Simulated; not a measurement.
# Tuning the hybrid under G0W0: K2CdSe2O6 (R-3m), part 2 of 2

How do the start's gap and the G0W0 gap of K2CdSe2O6 (R-3m) follow the exact-exchange fraction?

G0W0 on a series of starts, plane waves, PAW. Known limits of the many-body steps: not at the basis limit; d shell near the gap, gap tends to lie low; no spin-orbit coupling.

So far. Step 5 (Start PBE with 40 % exact exchange): Against the run with 4×4×4 mesh, 740 empty bands, screening to 150 eV, PAW set soft_1 files on PBE with 35 % exact exchange, the gap moves by +0.18 eV, while the start moved by +0.47 eV.

In doubt: masses and optical values from hybrid runs of this build are listed as unsure, which bears on the screening that GW takes from such a start.

### Step 6. Start PBE with 50 % exact exchange

This step: G0W0 on PBE with a share 0.5 of exact exchange, plane waves, PAW; PAW set soft_1.

The input, input.yaml:

```yaml
crystal:
  lattice:
    - [2.84875, 1.6447265794, 6.3162]
    - [-2.84875, 1.6447265794, 6.3162]
    - [0.0, -3.2894531587, 6.3162]
  atoms:
    - { symbol: K, position: [0.8028368916, 0.8028368916, 0.8028368916] }
    - { symbol: K, position: [0.1971631084, 0.1971631084, 0.1971631084] }
    - { symbol: Cd, position: [0.0, 0.0, 0.0] }
    - { symbol: Se, position: [0.6229802507, 0.6229802507, 0.6229802507] }
    - { symbol: Se, position: [0.3770197493, 0.3770197493, 0.3770197493] }
    - { symbol: O, position: [0.7422192338, 0.269620956, 0.7422192338] }
    - { symbol: O, position: [0.7422192338, 0.7422192338, 0.269620956] }
    - { symbol: O, position: [0.269620956, 0.7422192338, 0.7422192338] }
    - { symbol: O, position: [0.2577807662, 0.730379044, 0.2577807662] }
    - { symbol: O, position: [0.730379044, 0.2577807662, 0.2577807662] }
    - { symbol: O, position: [0.2577807662, 0.2577807662, 0.730379044] }
kpoints:
  mp_grid: { grid: [4, 4, 4] }
hamiltonian:
  xc: { exchange: pbe, correlation: pbe, exx: { coeff: 0.5 } }
  pseudopotentials: { kind: paw, paw: { folder: soft_1 } }
scf:
  occupations: { method: fixed }
gw:
  n_empty_bands: 740
  ecut_chi: 150.0
  qp_bands: [v3, c3]
  qp_kpoints: band_edges
  screening: { model: contour_deformation }
```

Launch:

```
dft run input.yaml --threads 2 --pin off --max-ram 92160MiB --backend cuda --events-out ev --progress --plain --runs-dir out --devices 1 --max-vram 13GiB
```

Numbers of over 12 decimals in the logs are rounded to 6 here.

The log of the run:

```text
GPUs: using 1 of 1 available (devices: 1).
[...]
GPU FFT provider: cuFFT
GPU libraries: cuBLAS 13.8.2, cuFFT 12.4.0, cuSOLVER 12.3.4
Crystal: 11 atoms, lattice volume = 177.564 Å³
Basis set: ecut = 420 eV, 3465 PW (Γ)
Bands: 64, of which v1, the nominal top of the filled ones, is band 53 counted from 1 (52 counted from 0)
Symmetry: 12 space group operations
[...]
k-points: 13 of 64
[...]
1    51      2.0391   -27.6626     3.2375   -25.5343  0.8382     3.1422     3.1484  root
     1    52      2.0478   -22.6812     2.1760   -21.0819  0.8528     2.6230     2.6245  root
[...]
12    53      2.4427   -23.4763     2.2188   -21.8986  0.8514     3.0820     3.0838  root
    12    54     11.8010    -9.7043    -2.9195   -12.7610  0.8774    11.9384    11.9383  root
    12    55     11.8010    -9.7043    -2.9195   -12.7610  0.8774    11.9384    11.9383  root
    12    56     11.8435    -9.9906    -3.6528   -13.5207  0.8843    11.7209    11.7208  root
[key lines of the parts left out:]
Free energy (F): -25686.387795 eV
Fermi energy:    2.667902 eV
```

It took 5.8 min on 1 × NVIDIA H100 80GB HBM3 (shared by 6 runs) with 2 threads of AMD EPYC 7R13 (Zen 3), shared host; peak memory 3.3 GiB.

Numbers from this step:

```
bands summed                                 : 793
RPA ε∞ on this mesh (eigenvalues)            : 2.016, 2.307, 2.307
plane waves in the screening matrix          : 739
G0W0 gap on the mesh                         : 7.774 eV
k of the valence top                         : 0, 0, -0.5
k of the conduction bottom                   : 0, 0, 0
starting gap on the mesh                     : 8.542 eV
least direct G0W0 gap on the computed points : 7.986 eV
```

Against the run with 4×4×4 mesh, 740 empty bands, screening to 150 eV, PAW set soft_1 files on PBE with 40 % exact exchange, the gap moves by +0.34 eV, while the start moved by +0.89 eV.

### Step 7. Start PBE with 75 % exact exchange

This step: G0W0 on PBE with a share 0.75 of exact exchange, plane waves, PAW; PAW set soft_1.

input.yaml, as its differences from that of step 6:

```diff
@@ -20,3 +20,3 @@
 hamiltonian:
-  xc: { exchange: pbe, correlation: pbe, exx: { coeff: 0.5 } }
+  xc: { exchange: pbe, correlation: pbe, exx: { coeff: 0.75 } }
   pseudopotentials: { kind: paw, paw: { folder: soft_1 } }
```

The log of the run:

```text
GPUs: using 1 of 1 available (devices: 1).
[...]
GPU FFT provider: cuFFT
GPU libraries: cuBLAS 13.8.2, cuFFT 12.4.0, cuSOLVER 12.3.4
Crystal: 11 atoms, lattice volume = 177.564 Å³
Basis set: ecut = 420 eV, 3465 PW (Γ)
Bands: 64, of which v1, the nominal top of the filled ones, is band 53 counted from 1 (52 counted from 0)
Symmetry: 12 space group operations
[...]
k-points: 13 of 64
[...]
1    51      0.3048   -27.6579     2.8476   -27.2527  0.8644     2.7271     2.7473  root
     1    52      0.5852   -22.6003     1.8275   -22.4518  0.8785     2.2561     2.2642  root
[...]
12    53      0.9818   -23.3670     1.8791   -23.2286  0.8771     2.7139     2.7225  root
    12    54     12.6052    -9.0927    -2.7254   -11.3594  0.8987    12.1469    12.1464  root
    12    55     12.6052    -9.0927    -2.7254   -11.3594  0.8987    12.1469    12.1464  root
    12    56     12.9309    -8.5114    -2.9923   -10.8509  0.9072    12.2790    12.2780  root
[key lines of the parts left out:]
Free energy (F): -25694.566010 eV
Fermi energy:    1.177989 eV
```

Elapsed: 4.2 min, on 1 × NVIDIA H100 80GB HBM3 (shared by 6 runs) with 2 threads; peak memory 3.3 GiB.

This step gave:

* bands summed: 793
* RPA ε∞ on this mesh (eigenvalues): 1.857, 2.069, 2.069
* plane waves in the screening matrix: 739
* G0W0 gap on the mesh: 8.540 eV
* k of the valence top: 0, 0, -0.5
* k of the conduction bottom: 0, 0, 0
* starting gap on the mesh: 10.80 eV
* least direct G0W0 gap on the computed points: 8.579 eV

Against the run with 4×4×4 mesh, 740 empty bands, screening to 150 eV, PAW set soft_1 files on PBE with 50 % exact exchange, the gap moves by +0.77 eV, while the start moved by +2.25 eV.

### Step 8. Start Hartree-Fock

This step: G0W0 on Hartree-Fock, plane waves, PAW; PAW set soft_1.

input.yaml, as its differences from that of step 7:

```diff
@@ -20,3 +20,3 @@
 hamiltonian:
-  xc: { exchange: pbe, correlation: pbe, exx: { coeff: 0.75 } }
+  xc: hf
   pseudopotentials: { kind: paw, paw: { folder: soft_1 } }
```

The log of the run:

```text
GPUs: using 1 of 1 available (devices: 1).
[...]
GPU FFT provider: cuFFT
GPU libraries: cuBLAS 13.8.2, cuFFT 12.4.0, cuSOLVER 12.3.4
Crystal: 11 atoms, lattice volume = 177.564 Å³
Basis set: ecut = 420 eV, 3465 PW (Γ)
Bands: 64, of which v1, the nominal top of the filled ones, is band 53 counted from 1 (52 counted from 0)
Symmetry: 12 space group operations
[...]
k-points: 13 of 64
[...]
1    51     -0.1034   -27.7079     2.6719   -27.7010  0.8849     2.5439     2.5616  root
     1    52      0.4041   -22.5619     1.6875   -22.5558  0.8982     2.0796     2.0855  root
[...]
12    53      0.8122   -23.3125     1.7455   -23.3064  0.8969     2.5454     2.5516  root
    12    54     14.8247    -8.5334    -2.4450    -8.5394  0.9151    12.3954    12.3857  root
    12    55     14.8247    -8.5334    -2.4450    -8.5394  0.9151    12.3954    12.3857  root
    12    56     15.3366    -7.9903    -2.6796    -7.9996  0.9219    12.6776    12.6663  root
[key lines of the parts left out:]
Free energy (F): -25455.216028 eV
Fermi energy:    0.987860 eV
```

Run time: 4.5 min. Hardware: 1 × NVIDIA H100 80GB HBM3 (shared by 6 runs) with 2 threads; peak memory 3.3 GiB; 6.2 min of CPU time.

This step gave:

- bands summed: 793
- RPA ε∞ on this mesh (eigenvalues): 1.743, 1.898, 1.898
- plane waves in the screening matrix: 739
- G0W0 gap on the mesh: 9.001 eV
- k of the valence top: 0, 0, -0.5
- k of the conduction bottom: 0, 0.25, -0.25
- starting gap on the mesh: 13.17 eV
- least direct G0W0 gap on the computed points: 9.017 eV

Against the run with 4×4×4 mesh, 740 empty bands, screening to 150 eV, PAW set soft_1 files on PBE with 75 % exact exchange, the gap moves by +0.46 eV, while the start moved by +2.38 eV.

### Step 9. The series

All with 4×4×4 mesh, 740 empty bands, screening to 150 eV, PAW set soft_1 files. The hybrids mix exact exchange into PBE; the row at zero is PBE, and that at one is Hartree-Fock, without correlation. Times are wall times on 1 × NVIDIA H100 80GB HBM3 (shared by 6 runs) with 2 threads of AMD EPYC 7R13 (Zen 3), shared host, good to a factor of about two.

```tsv
exact-exchange fraction	starting gap (eV)	G0W0 gap (eV)	shift (eV)	mean RPA ε∞	time
0	3.87	5.81	+1.93	3.07	82 s
0.15	5.26	6.48	+1.22	2.71	3.2 min
0.35	7.19	7.26	+0.07	2.38	4.3 min
0.4	7.66	7.44	−0.22	2.32	6.9 min
0.5	8.54	7.77	−0.77	2.21	5.8 min
0.75	10.80	8.54	−2.26	2.00	4.2 min
1	13.17	9.00	−4.17	1.85	4.5 min
```

How the two edges are built up, in eV (the quasiparticle level is the starting level plus Σx plus Σc less Vxc):

```tsv
run	edge	start	Σx	Σc	Vxc	Z	QP
PBE	valence top	5.53	-24.56	3.47	-20.04	0.76	4.47
PBE	conduction bottom	9.40	-10.10	-4.06	-15.04	0.83	10.28
Hartree-Fock	valence top	0.98	-23.60	1.82	-23.59	0.90	2.79
Hartree-Fock	conduction bottom	14.16	-8.75	-2.38	-8.75	0.92	11.79
```

For a hybrid start, Vxc holds its share of exact exchange.

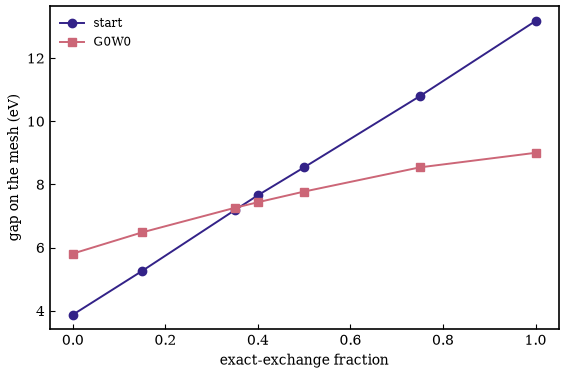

Starting and G0W0 gaps against the exact-exchange fraction.

### Step 10. Outcome

| Item | Value |
| --- | --- |
| PBE | start 3.87 eV, G0W0 5.81 eV |
| PBE with 15 % exact exchange | start 5.26 eV, G0W0 6.48 eV |
| PBE with 35 % exact exchange | start 7.19 eV, G0W0 7.26 eV |
| PBE with 40 % exact exchange | start 7.66 eV, G0W0 7.44 eV |
| PBE with 50 % exact exchange | start 8.54 eV, G0W0 7.77 eV |
| PBE with 75 % exact exchange | start 10.80 eV, G0W0 8.54 eV |
| Hartree-Fock | start 13.17 eV, G0W0 9.00 eV |
| known limits | not at the basis limit; d shell near the gap, gap tends to lie low; no spin-orbit coupling |

In words: From 0 to 1 the starting gap changes by +9.30 eV and the G0W0 gap by +3.19 eV, while the mean ε∞ goes from 3.07 to 1.85. Bands and cutoff are finite, so the gap is not at the basis limit. The miss can reach some tenths of an eV and take either sign; the mesh is an error of its own. A d shell, filled or nearly so, lies near the gap. One-shot GW converges very slowly in bands there, not always from below, and on a semilocal start the gap tends to come out low; starts rich in exact exchange can overshoot instead. The many-body steps are scalar-relativistic: spin-orbit coupling is not in them.

[Paths, hosts, dates, memory and timing lines, banners, echoed tables and standing remarks are left out of the program output.]

[Logs are printed without paths, hosts, clocks, repeated set-up lines and the standing remarks that a program may print on its own settings, such as how far it seeks lower states.]

[Runs of the session that timed out or met a known fault of the program may be left out.]

[Cells called generated may have been cut or substituted from an entry of the Crystallography Open Database or the Materials Project.]

[Hosts, paths, dates, database ids (printed as entryN), source tags and the programs' standing remarks are cut or masked in the printed files.]
